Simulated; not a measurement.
# V_Cl in Li₂ZnCl₄: formation energy and charge states

A Cl vacancy (V_Cl) in Li₂ZnCl₄ (Fd3̄m), in a supercell of 56 atoms, by r²SCAN, at geometries from PBEsol. Formation energies are given with chemical potentials of the pure elements. For Cl this is the Cl-rich limit, where the defect costs the most; other conditions shift all charge states alike. Each straight piece belongs to one charge state, whose charge is the slope; dots mark the transition levels.

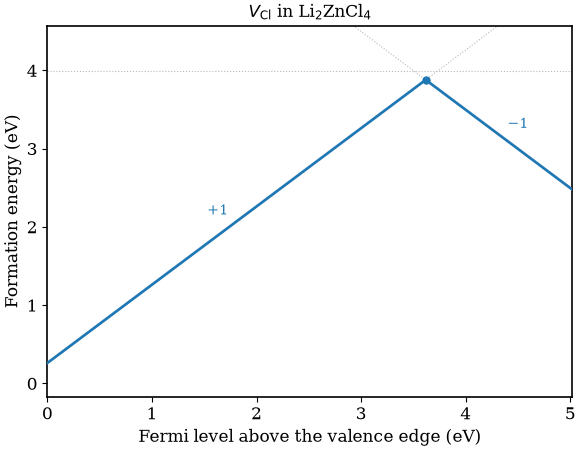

From the valence edge to the conduction edge the lowest charge state goes +1 → −1. The transition level is ε(+1/−1) = 3.62 eV above the valence edge. 0 is never the lowest state: the defect goes from +1 straight to −1, which is called negative-U behaviour.

| charge state | formation energy at the valence edge (eV) | at the conduction edge (eV) |
| --- | --- | --- |
| +1 | 0.26 | 5.28 |
| 0 | 4.00 | 4.00 |
| −1 | 7.50 | 2.48 |

Charge states from +1 to −1 were run. Charged states carry corrections for the periodic images and the potential's zero, of up to 0.46 eV. The gap is 5.02 eV in r²SCAN, as a rule still less than the measured one. Whether Li₂ZnCl₄ takes this structure at room conditions isn't tested here.

Values given without a source come from calculations.

Wall times in the study that this comes from, which may hold more runs than are used here, all on 4 threads of Arm Neoverse V1, shared host:

| run | level | formula | atoms | charge | k-mesh | cutoff | wall time |
| --- | --- | --- | --- | --- | --- | --- | --- |
| SCF | r2SCAN | Li16Zn8Cl31 | 55 | -1 | 1×1×1 | 500 eV | 41 s |
| SCF and fields at the nuclei | r2SCAN, spin-polarised | Li16Zn8Cl31 | 55 | 0 | 1×1×1 | 500 eV | 1.8 min |
| SCF | r2SCAN | Li16Zn8Cl31 | 55 | +1 | 1×1×1 | 500 eV | 41 s |
| SCF | r2SCAN | Li2ZnCl4 | 56 | 0 | 1×1×1 | 500 eV | 22 s |
| SCF and bands | r2SCAN | Li2ZnCl4 | 14 | 0 | 5×5×5 | 500 eV | 24 s |
| place-levels (post-processing) | r2SCAN | Li16Zn8Cl31 | 55 | 0 | – | – | 0.24 s |

Each time is that of one step. Some steps read the files of earlier runs, which need not all be listed here.
